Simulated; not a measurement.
## Fermi-contact shifts in VF4

How far does V shift the 19F resonances of VF4 at 320 K?

Calculated with an electronic-structure code; DFT, PBEsol+U, plane-wave PAW, default files (PAW set soft_2), collinear spin, scalar-relativistic.

## Step 1: The structure

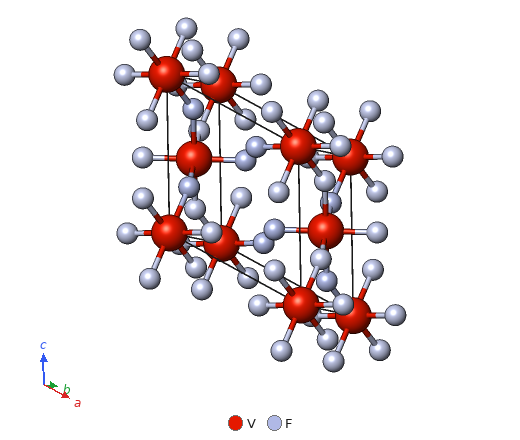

The starting structure, seen slightly off an axis (vanadium red, fluorine light blue). Some periodic images of atoms are drawn too.

Coordinates:

```cif
data_structure
_symmetry_space_group_name_H-M 'P2_1/c'
_symmetry_Int_Tables_number 14
_cell_length_a 5.3400
_cell_length_b 5.1700
_cell_length_c 5.3395
_cell_angle_alpha 90.000
_cell_angle_beta 119.488
_cell_angle_gamma 90.000
_cell_volume 128.32
loop_
_atom_site_label
_atom_site_type_symbol
_atom_site_symmetry_multiplicity
_atom_site_Wyckoff_symbol
_atom_site_fract_x
_atom_site_fract_y
_atom_site_fract_z
_atom_site_occupancy
V1 V 2 a 0.00000 0.50000 0.50000 1
F1 F 4 e 0.92165 0.80256 0.66228 1
F2 F 4 e 0.35827 0.91106 0.15979 1
```

The cell is an entry of the Crystallography Open Database; it need not be the form that is stable at ambient conditions. The atoms were relaxed beforehand at this level of theory at fixed cell, with all moments parallel.

## Step 2: All moments parallel

With all V moments parallel, the spin density at each nucleus is that of the fully magnetised paramagnet. A Hubbard U holds the open shell closer to the ion than the plain functional does, which changes how much spin reaches the ligands.

Contents of input.yaml:

```yaml
crystal:
  lattice:
    - [5.34, 0.0, 0.0]
    - [0.0, 5.17, 0.0]
    - [-2.6283809896, 0.0, 4.6478256575]
  atoms:
    - { symbol: V, position: [0.0, 0.5, 0.5], spin: 1.0 }
    - { symbol: V, position: [0.0, 0.0, 0.0], spin: 1.0 }
    - { symbol: F, position: [0.9216458574, 0.8025626373, 0.6622765085] }
    - { symbol: F, position: [0.0783541426, 0.3025626373, 0.8377234915] }
    - { symbol: F, position: [0.0783541426, 0.1974373627, 0.3377234915] }
    - { symbol: F, position: [0.9216458574, 0.6974373627, 0.1622765085] }
    - { symbol: F, position: [0.3582716335, 0.9110634992, 0.1597944884] }
    - { symbol: F, position: [0.6417283665, 0.4110634992, 0.3402055116] }
    - { symbol: F, position: [0.6417283665, 0.0889365008, 0.8402055116] }
    - { symbol: F, position: [0.3582716335, 0.5889365008, 0.6597944884] }
magnetization:
  spin_polarized: true
kpoints:
  mp_grid: { grid: [5, 4, 5] }
scf:
  lower_state_search: "off"
  occupations: { method: fermi_dirac, width: 0.02 }
hamiltonian:
  xc: pbesol
  hubbard: [{ species: V, l: d, u_eff: 3.25 }]
output:
  efg: { contact_densities: true, quadrupole_moments_barn: { V: -0.052 } }
  forces: false
  write_density: true
  write_potential: true
  elf: true
  volumetric_format: npy
```

The run is started by

```console
> dft run input.yaml --threads 4 --pin off --max-ram 8192MiB --backend cpu --events-out ev --progress --plain --runs-dir out
```

Numbers of over 12 decimals in the logs are rounded to 6 here.

What it wrote:

```text
[a pick of lines, long numbers rounded; other set-up, energy and force rows are left out]
Functional definition: PBEsol
Crystal: 10 atoms, lattice volume = 128.316 Å³
Basis set: ecut = 420 eV, 2507 PW (Γ)
Symmetry: 4 space group operations
Magnetic group: BNS 14.75 (UNI 82), of the structure as read, at distance tolerance 5.0e-5 Å
k-points: 39 of 100
Functional: x = pbesol(κ = 0.804, μ = 0.123457), c = pbesol(β = 0.046)
SCF iter   1: F=—  HF=-12183.828741 eV  |F-HF|=—  |Δ(HF+E_count)|=         —  Δρ=1.68e-1 (↑1.68e-1 ↓1.30e-1)  dr2=1.41e2  dr2_m=7.68e-1  M=1.934 μB ∫|m|=3.646 μB  β_m=1.00  ethr=3.10e-3  ⟨swp⟩=7.1  Hψ=15104  notcnv=0
preconditioner: auto → Kerker (q_TF=auto, 2.532 Å⁻¹)  [metal: Δε(μ)=0.021 eV  Ē_g=10.599 eV  σ=0.020 eV  W_gap=0.25  n_scr=28 (ndim 8)  ℏωp=26.6 eV  f_vac=0.117  D(μ)=1.88/eV (n_scr^D=8)]
SCF iter   2: F=—  HF=-12174.639253 eV  |F-HF|=—  |Δ(HF+E_count)|=    9.19e0  Δρ=6.20e-2 (↑6.20e-2 ↓4.20e-2)  dr2=8.20e0  dr2_m=2.87e-1  M=2.000 μB ∫|m|=2.599 μB  β_m=0.30  ethr=3.10e-3  ⟨swp⟩=4.0  Hψ=9615  notcnv=0  defer=182
preconditioner: auto → Resta (q_TF=auto, 2.532 Å⁻¹)  ε∞=4.9  [insulator: Δε(μ)=0.317 eV  Ē_g=13.446 eV  σ=0.020 eV  W_gap=1.00  n_scr=28 (ndim 8)  ℏωp=26.6 eV  f_vac=0.088  D(μ)=0.00/eV (n_scr^D=0)  ε∞_Penn≈4.9]
SCF iter   3: F=—  HF=-12174.076230 eV  |F-HF|=—  |Δ(HF+E_count)|=   5.63e-1  Δρ=3.32e-2 (↑3.32e-2 ↓2.11e-2)  dr2=2.16e0  dr2_m=1.29e-1  M=2.000 μB ∫|m|=2.678 μB  β_m=1.00  ethr=3.10e-3  ⟨swp⟩=2.4  Hψ=7492  notcnv=0  defer=228
SCF iter   4: F=—  HF=-12174.344931 eV  |F-HF|=—  |Δ(HF+E_count)|=   2.69e-1  Δρ=1.72e-2 (↑1.72e-2 ↓1.37e-2)  dr2=1.22e0  dr2_m=6.36e-3  M=2.000 μB ∫|m|=2.797 μB  β_m=1.00  ethr=2.63e-3  ⟨swp⟩=2.9  Hψ=8202  notcnv=0  defer=227
SCF iter   5: F=—  HF=-12174.395829 eV  |F-HF|=—  |Δ(HF+E_count)|=   5.09e-2  Δρ=9.04e-3 (↑9.04e-3 ↓4.53e-3)  dr2=2.35e-1  dr2_m=7.54e-3  M=2.000 μB ∫|m|=2.604 μB  β_m=0.30  ethr=1.49e-3  ⟨swp⟩=2.2  Hψ=5830  notcnv=0  defer=250
SCF iter   6: F=—  HF=-12174.494009 eV  |F-HF|=—  |Δ(HF+E_count)|=   9.82e-2  Δρ=5.59e-3 (↑5.59e-3 ↓2.37e-3)  dr2=8.31e-2  dr2_m=4.73e-3  M=2.000 μB ∫|m|=2.582 μB  β_m=0.30  ethr=2.87e-4  ⟨swp⟩=2.0  Hψ=4895  notcnv=0  defer=250
SCF iter   7: F=—  HF=-12174.547885 eV  |F-HF|=—  |Δ(HF+E_count)|=   5.39e-2  Δρ=2.38e-3 (↑8.39e-4 ↓2.38e-3)  dr2=6.90e-3  dr2_m=1.93e-3  M=2.000 μB ∫|m|=2.586 μB  β_m=0.30  ethr=1.01e-4  ⟨swp⟩=2.7  Hψ=7298  notcnv=0  defer=252
SCF iter   8: F=—  HF=-12174.573763 eV  |F-HF|=—  |Δ(HF+E_count)|=   2.59e-2  Δρ=1.62e-3 (↑1.12e-3 ↓1.62e-3)  dr2=7.96e-4  dr2_m=1.92e-3  M=2.000 μB ∫|m|=2.558 μB  β_m=0.30  ethr=8.41e-6  ⟨swp⟩=2.1  Hψ=4174  notcnv=0  defer=252
SCF iter   9: F=—  HF=-12174.588043 eV  |F-HF|=—  |Δ(HF+E_count)|=   1.43e-2  Δρ=1.41e-3 (↑1.41e-3 ↓1.10e-3)  dr2=3.69e-4  dr2_m=1.71e-3  M=2.000 μB ∫|m|=2.536 μB  β_m=0.65  ethr=9.71e-7  ⟨swp⟩=1.9  Hψ=3940  notcnv=0  defer=252
SCF iter  10: F=—  HF=-12174.606148 eV  |F-HF|=—  |Δ(HF+E_count)|=   1.81e-2  Δρ=1.78e-3 (↑9.89e-4 ↓1.78e-3)  dr2=7.79e-3  dr2_m=2.46e-4  M=2.000 μB ∫|m|=2.481 μB  β_m=0.53  ethr=4.50e-7  ⟨swp⟩=3.0  Hψ=8542  notcnv=0  defer=252
SCF iter  11: F=—  HF=-12174.605056 eV  |F-HF|=—  |Δ(HF+E_count)|=   1.09e-3  Δρ=6.02e-4 (↑6.02e-4 ↓3.51e-4)  dr2=1.49e-4  dr2_m=2.51e-4  M=2.000 μB ∫|m|=2.465 μB  β_m=0.77  ethr=4.50e-7  ⟨swp⟩=2.2  Hψ=8009  notcnv=0  defer=252
SCF iter  12: F=—  HF=-12174.605355 eV  |F-HF|=—  |Δ(HF+E_count)|=   2.99e-4  Δρ=1.76e-4 (↑1.30e-4 ↓1.76e-4)  dr2=4.44e-5  dr2_m=1.09e-5  M=2.000 μB ∫|m|=2.450 μB  β_m=0.80  ethr=1.81e-7  ⟨swp⟩=2.4  Hψ=6853  notcnv=0  defer=252
SCF iter  13: F=—  HF=-12174.605378 eV  |F-HF|=—  |Δ(HF+E_count)|=   2.31e-5  Δρ=9.27e-5 (↑9.27e-5 ↓7.63e-5)  dr2=1.96e-5  dr2_m=9.04e-7  M=2.000 μB ∫|m|=2.446 μB  β_m=0.72  ethr=5.41e-8  ⟨swp⟩=2.0  Hψ=6568  notcnv=0  defer=252
SCF iter  14: F=—  HF=-12174.605379 eV  |F-HF|=—  |Δ(HF+E_count)|=   4.01e-7  Δρ=3.68e-5 (↑3.68e-5 ↓1.59e-5)  dr2=6.42e-7  dr2_m=4.88e-7  M=2.000 μB ∫|m|=2.445 μB  β_m=0.86  ethr=2.39e-8  ⟨swp⟩=2.1  Hψ=6383  notcnv=0  defer=251
SCF iter  15: F=—  HF=-12174.605383 eV  |F-HF|=—  |Δ(HF+E_count)|=   3.89e-6  Δρ=1.44e-5 (↑1.44e-5 ↓8.13e-6)  dr2=2.32e-7  dr2_m=7.01e-8  M=2.000 μB ∫|m|=2.445 μB  β_m=0.93  ethr=7.83e-10  ⟨swp⟩=2.0  Hψ=7045  notcnv=0  defer=251
SCF iter  16: F=-12174.605383 eV  HF=-12174.605383 eV  |F-HF|=1.31e-8  |Δ(HF+E_count)|=   4.93e-7  Δρ=6.48e-6 (↑6.48e-6 ↓5.57e-6)  dr2=5.57e-8  dr2_m=1.26e-8  M=2.000 μB ∫|m|=2.445 μB  β_m=0.93  ethr=1.22e-10  ⟨swp⟩=10.3  Hψ=14718  notcnv=0
SCF iter  17: F=-12174.605383 eV  HF=-12174.605383 eV  |F-HF|=3.61e-9  |Δ(HF+E_count)|=   4.58e-8  Δρ=3.71e-6 (↑3.71e-6 ↓1.94e-6)  dr2=2.10e-8  dr2_m=3.36e-9  M=2.000 μB ∫|m|=2.445 μB  ethr=6.80e-11  ⟨swp⟩=1.1  Hψ=11389  notcnv=0
SCF 1 converged in 17 iterations: F = -12174.605383 eV  dr2 = 2.10e-8
SCF converged after 17 iterations
Magnetization: 2.0000 μB (42.0000 up, 40.0000 down)
Absolute magnetization: 2.4469 μB (∫|ρ↑−ρ↓|, with the PAW one-centre terms)
Per-site moments (μB) at R_I (Å): [(0.758850, 0.713586), (0.758850, 0.713586), (0.016626, 0.796246), (0.016626, 0.796246), (0.016626, 0.796246), (0.016626, 0.796246), (-0.042570, 0.713586), (-0.042570, 0.713586), (-0.042570, 0.713586), (-0.042570, 0.713586)]
Free energy (F): -12174.605383 eV
Fermi energy:    3.424118 eV
--- PAW observables at the nuclei: V_zz in 10²¹ V/m², potentials from the cell's mean, atoms counted from 1 ---
  atom   1  V  V_zz =    -4.802927   η = 0.0065   by run symmetry: allowed   C_q = +6.0390 MHz
            electrostatic potential = -2681.758586 V   contact ρ = 65846.149141 e/Å³   contact ρ_s (e/Å³): all electrons -1.184721, valence +0.674213
  atom   2  V  V_zz =    -4.802927   η = 0.0065   by run symmetry: allowed   C_q = +6.0390 MHz
            electrostatic potential = -2681.758586 V   contact ρ = 65846.149141 e/Å³   contact ρ_s (e/Å³): all electrons -1.184721, valence +0.674213
  atom   3  F  V_zz =   +13.318198   η = 0.1756   by run symmetry: allowed
            electrostatic potential = -733.749231 V   contact ρ = 3109.097519 e/Å³   contact ρ_s (e/Å³): all electrons -0.028112, valence +0.002599
  atom   4  F  V_zz =   +13.318198   η = 0.1756   by run symmetry: allowed
            electrostatic potential = -733.749231 V   contact ρ = 3109.097519 e/Å³   contact ρ_s (e/Å³): all electrons -0.028112, valence +0.002599
  atom   5  F  V_zz =   +13.318198   η = 0.1756   by run symmetry: allowed
            electrostatic potential = -733.749231 V   contact ρ = 3109.097519 e/Å³   contact ρ_s (e/Å³): all electrons -0.028112, valence +0.002599
  atom   6  F  V_zz =   +13.318198   η = 0.1756   by run symmetry: allowed
            electrostatic potential = -733.749231 V   contact ρ = 3109.097519 e/Å³   contact ρ_s (e/Å³): all electrons -0.028112, valence +0.002599
  atom   7  F  V_zz =    +2.780225   η = 0.0805   by run symmetry: allowed
            electrostatic potential = -734.189877 V   contact ρ = 3111.855468 e/Å³   contact ρ_s (e/Å³): all electrons -0.006569, valence -0.093976
  atom   8  F  V_zz =    +2.780225   η = 0.0805   by run symmetry: allowed
            electrostatic potential = -734.189877 V   contact ρ = 3111.855468 e/Å³   contact ρ_s (e/Å³): all electrons -0.006569, valence -0.093976
  atom   9  F  V_zz =    +2.780225   η = 0.0805   by run symmetry: allowed
            electrostatic potential = -734.189877 V   contact ρ = 3111.855468 e/Å³   contact ρ_s (e/Å³): all electrons -0.006569, valence -0.093976
  atom  10  F  V_zz =    +2.780225   η = 0.0805   by run symmetry: allowed
            electrostatic potential = -734.189877 V   contact ρ = 3111.855468 e/Å³   contact ρ_s (e/Å³): all electrons -0.006569, valence -0.093976
--- Band table (eV; the first three rows and the last of 78) ---
  k-point 0 ↑: bands = ["-63.0912", "-63.0886", "-37.3402", "-37.3367", "-36.9057", "-36.9052", "-36.8562", "-36.8532", "-20.1939", "-19.6236", "-19.4545", "-19.4489", "-19.3228", "-19.2803", "-18.6635", "-18.6074", "-3.8777", "-3.5269", "-3.3910", "-2.6803", "-2.5590", "-2.3608", "-2.3336", "-2.2478", "-2.1152", "-1.5594", "-1.1410", "-1.0227", "-0.8288", "-0.6799", "-0.4650", "-0.2257", "-0.0802", "0.0046", "0.1046", "0.3021", "0.3639", "0.3968", "0.4064", "0.4404", "0.9716", "2.4244", "4.4004", "4.4847", "4.6417", "4.8835", "5.3118", "6.5970", "7.6749", "7.8634", "9.8983", "15.2181"]
  k-point 1 ↑: bands = ["-63.0910", "-63.0889", "-37.3398", "-37.3370", "-36.9010", "-36.9003", "-36.8609", "-36.8582", "-20.1285", "-19.6085", "-19.5296", "-19.4705", "-19.3114", "-19.2717", "-18.6647", "-18.6185", "-3.7274", "-3.4288", "-3.2189", "-2.6680", "-2.5555", "-2.4007", "-2.3952", "-2.3273", "-2.1127", "-1.6038", "-1.3448", "-0.9203", "-0.9039", "-0.6924", "-0.4654", "-0.3551", "-0.1216", "-0.0352", "0.0276", "0.2013", "0.3525", "0.3661", "0.3721", "0.4687", "1.2426", "2.3787", "4.4647", "4.5217", "4.6604", "4.8535", "5.4890", "6.7169", "7.4278", "7.7388", "10.3044", "14.3878"]
  k-point 2 ↑: bands = ["-63.0903", "-63.0896", "-37.3390", "-37.3379", "-36.8886", "-36.8876", "-36.8730", "-36.8712", "-19.9538", "-19.7301", "-19.5589", "-19.5098", "-19.2892", "-19.2724", "-18.6605", "-18.6423", "-3.3677", "-3.1794", "-2.8852", "-2.8427", "-2.6092", "-2.5377", "-2.4878", "-2.0875", "-1.9769", "-1.8361", "-1.7308", "-1.6437", "-0.6219", "-0.5837", "-0.3783", "-0.2339", "-0.1731", "-0.1378", "-0.0481", "0.0116", "0.2683", "0.2745", "0.3198", "0.4135", "1.7501", "2.1637", "4.5874", "4.5930", "4.6635", "4.7609", "6.0458", "6.7950", "7.0298", "7.4183", "11.3938", "12.8609"]
  k-point 38 ↓: bands = ["-62.0384", "-62.0384", "-36.8767", "-36.8767", "-35.5839", "-35.5839", "-35.5462", "-35.5462", "-19.8134", "-19.8134", "-19.4720", "-19.4720", "-19.2898", "-19.2898", "-18.7603", "-18.7603", "-3.3407", "-3.3407", "-2.5471", "-2.5471", "-2.3947", "-2.3947", "-1.9614", "-1.9614", "-1.5236", "-1.5236", "-1.3330", "-1.3330", "-0.7327", "-0.7327", "-0.3160", "-0.3160", "-0.1695", "-0.1695", "-0.0521", "-0.0521", "0.2133", "0.2133", "0.4072", "0.4072", "5.2864", "5.2864", "5.4348", "5.4348", "6.2221", "6.2221", "6.7388", "6.7388", "8.0987", "8.0987", "12.7258", "12.7258"]
Occupation matrices written to <dir>
```

The job ended after 12 s (4 threads of Arm Neoverse V2, shared host; peak memory 0.79 GiB).

The cell holds 2.00 μB on 2 V, so S = 0.50. The contact field is B = (2μ₀/3) μB ρ_s, 7.769 T for 1 e/Å³, and A_iso = γB/(2πS) sums over all ions. The valence part leaves out the polarisation of the shells that the files keep in the core (H has none; for Li and Na most or all inner electrons count as valence):

```tsv
site	atom	atoms in cell	links to V	field (T)	valence part (T)	A_iso (MHz)
F(1)	3	4	bonded to 2 V at 1.93 Å	-0.218	0.0202	-17.5
F(2)	7	4	bonded to 1 V at 1.73 Å	-0.0510	-0.730	-4.09
```

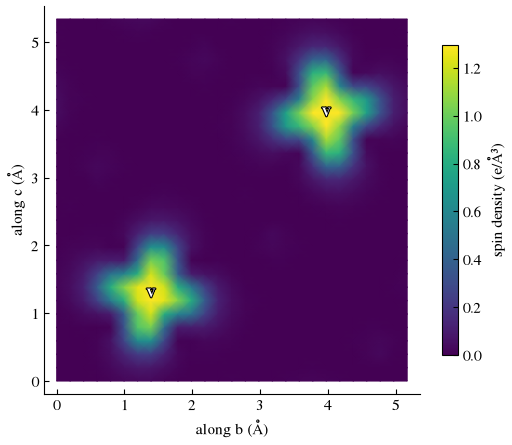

Spin density in the bc plane at fractional x = 0.000, with atoms of V within 0.2 Å of it. The map starts off the cell's origin, so that atoms lie inside it.

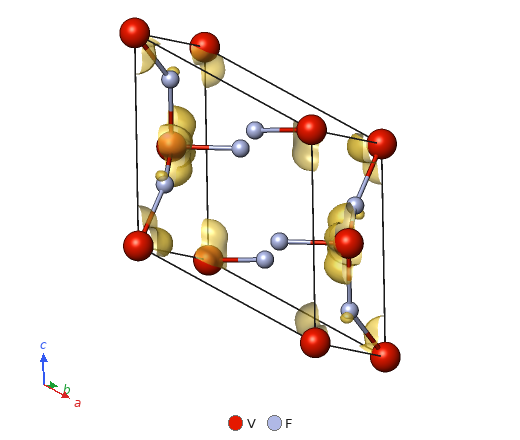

Surface of spin density = 0.11 e/Å³, which holds about 70 % of the integral of its size. Bonds to atoms that aren't drawn are left out.

(Part 1 of 2 ends here.)

[Logs are printed without paths, hosts, clocks, repeated set-up lines and the standing remarks that a program may print on its own settings, such as how far it seeks lower states.]

[Hosts, paths, dates, database ids (printed as entryN), source tags and the programs' standing remarks are cut or masked in the printed files.]
